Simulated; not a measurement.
# BSiGeH (singlet): trial inputs and their diagnosis at a displaced geometry (v2)

2 inputs are run for BSiGeH (singlet) as typed; the log has to tell whether the result can be used and what must change.

Method: the settings change from run to run; program: unnamed code, Gaussian basis.

18 further runs of the same task are left out: 4 that didn't finish, 14 set aside as unsound or not needed.

**1. The system**

The geometry is a PBE0/def2-TZVP stationary point (not a proven minimum) with its atoms shifted at random (size 0.100 Å). No spin-orbit coupling is included. The filled d shell of Ge may be among the frozen orbitals whatever the setting's name suggests; the logs give the count.

4 atoms, charge 0, spin multiplicity 1.

Atoms are counted from 1 here; the program's logs count them from 0.

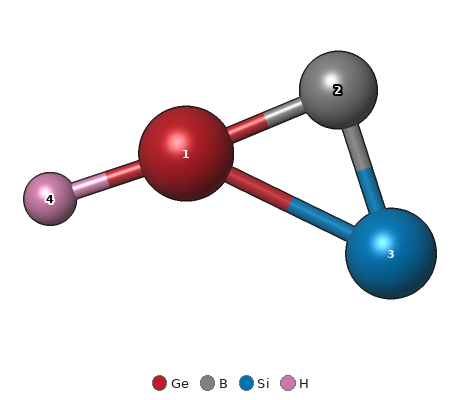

The geometry (germanium red, boron grey, silicon blue, hydrogen pink); atoms are numbered from 1 in the order of the file.

**2. Try 1**

in.yaml

```yaml
crystal:
  periodic: [false, false, false]
  atoms:
    - {symbol: Ge, position_ang: [0.037908, -0.050072, 0.743295]}
    - {symbol: B, position_ang: [-0.126967, 1.195405, -0.582783]}
    - {symbol: Si, position_ang: [-0.050346, -0.292430, -1.768986]}
    - {symbol: H, position_ang: [0.032762, -1.064754, 1.974705]}
basis:
  gaussian: {orbitals: STO-3G}
magnetization: {spin_polarized: false}
correlation: {method: qcisd_t, electrons: outside_noble_gas}
```

Launch:

```sh
dft run in.yaml --threads 1 --pin off --events-out ev --progress --plain --max-ram 2393MiB
```

Log:

```text
Error: YAML parse error: error: line 11 column 23: unknown variant `qcisd_t`, expected one of mp2, rpa, ccsd, ccsd_t, bccd, bccd_t, ccsdt, ccsdt_q, ccsdt_q_b, ccsdtq, fci, sc_nevpt2, fic_nevpt4_sd, fic_mrcisd_q, fic_mrcisd_q_relaxed
  --> <input>:11:23
   |
 9 |   gaussian: {orbitals: STO-3G}
10 | magnetization: {spin_polarized: false}
11 | correlation: {method: qcisd_t, electrons: outside_noble_gas}
   |                       ^ unknown variant `qcisd_t`, expected one of mp2, rpa, ccsd, ccsd_t, bccd, bccd_t, ccsdt, ccsdt_q, ccsdt_q_b, ccsdtq, fci, sc_nevpt2, fic_nevpt4_sd, fic_mrcisd_q, fic_mrcisd_q_relaxed
```

Run time: 0.03 s. Hardware: 1 thread of Arm Neoverse V2, shared host.

**Diagnosis.** The run was refused. The method's name isn't one that the program knows. Cure: name one from the list in the message.

**3. Try 2**

in.yaml

```yaml
crystal:
  periodic: [false, false, false]
  atoms:
    - {symbol: Ge, position_ang: [0.071635, -0.094621, 1.404605]}
    - {symbol: B, position_ang: [-0.239930, 2.258957, -1.101285]}
    - {symbol: Si, position_ang: [-0.095139, -0.552605, -3.342853]}
    - {symbol: H, position_ang: [0.061910, -2.012066, 3.731600]}
basis:
  gaussian: {orbitals: "6-31G*"}
magnetization: {spin_polarized: false}
hamiltonian: {xc: {name: PBE0}}
correlation: {method: ccsd_t, electrons: valence, diis_vectors: 12}
```

Launched as before.

Log, cut to the lines that bear on the results:

```text
Functional definition: PBE0
  name "PBE0"
  cite "Adamo & Barone, J. Chem. Phys. 110, 6158 (1999) doi:10.1063/1.478522"
  cite "Perdew, Burke & Ernzerhof, Phys. Rev. Lett. 77, 3865 (1996) doi:10.1103/PhysRevLett.77.3865"
  parent pbe
[...]
647 factors; integrals over basis functions are off by at most 4.8e-4 eV
[...]
mean field -65053.94473039 eV, -2390.6883736945 hartree, gradient 1.9e-7 eV, S^2 0.000000; 12 other end points of the search recorded, 0 dependent functions left out; unrestricted orbitals would lower it
unrestricted determinant -65005.32422290 eV, -2388.9016030004 hartree, S^2 2.9430
15 core orbitals not correlated: weight in the atoms' cores, before any rotation towards them, 1.000 or more for the frozen orbitals, at most 0.000 for the correlated occupied ones
reference -64998.36618565 eV, -2388.6458998475 hartree; 11, 11 occupied and 45, 45 virtual orbitals, 647 factors
second order -13.41883136 eV of doubles, -0.69990786 eV of singles
cycle   1  -12.17910405 eV  change   -4.4e-1 eV  update   2.0e-1
[...]
cycle  46  -14.87625438 eV  change   -4.3e-7 eV  update   6.7e-6
perturbative correction -2.21396401 eV, -0.0813616768 hartree
WARN: the results are in doubt because among natural orbitals full CI differs from the method by +1.617 eV
Total energy: -65015.45640404 eV, -2389.2739537893 hartree
In doubt: among natural orbitals full CI differs from the method by +1.617 eV
```

Run time: 22 s. Hardware: 1 thread of Arm Neoverse V2, shared host.

**Diagnosis.** The run converged, which proves nothing about the input. The coordinates are scaled by the bohr-ångström factor. The shortest distance is 3.02 Å, against 1.60 Å in the geometry of step 1. Its energy belongs to another geometry. Fix: restore the coordinates in ångström.

**4. How the runs ended**

| try | level | ended | cause | time |
| --- | --- | --- | --- | --- |
| 1 | 'qcisd_t'/STO-3G | refused | the method's name isn't one that the program knows | 0.03 s |
| 2 | CCSD(T)/6-31G* | converged | the coordinates are scaled by the bohr-ångström factor | 22 s |

1 refused, 1 converged. The input that converges on a wrong geometry or spin is the dangerous one: no error points at it, so geometry and ⟨S²⟩ have to be checked.
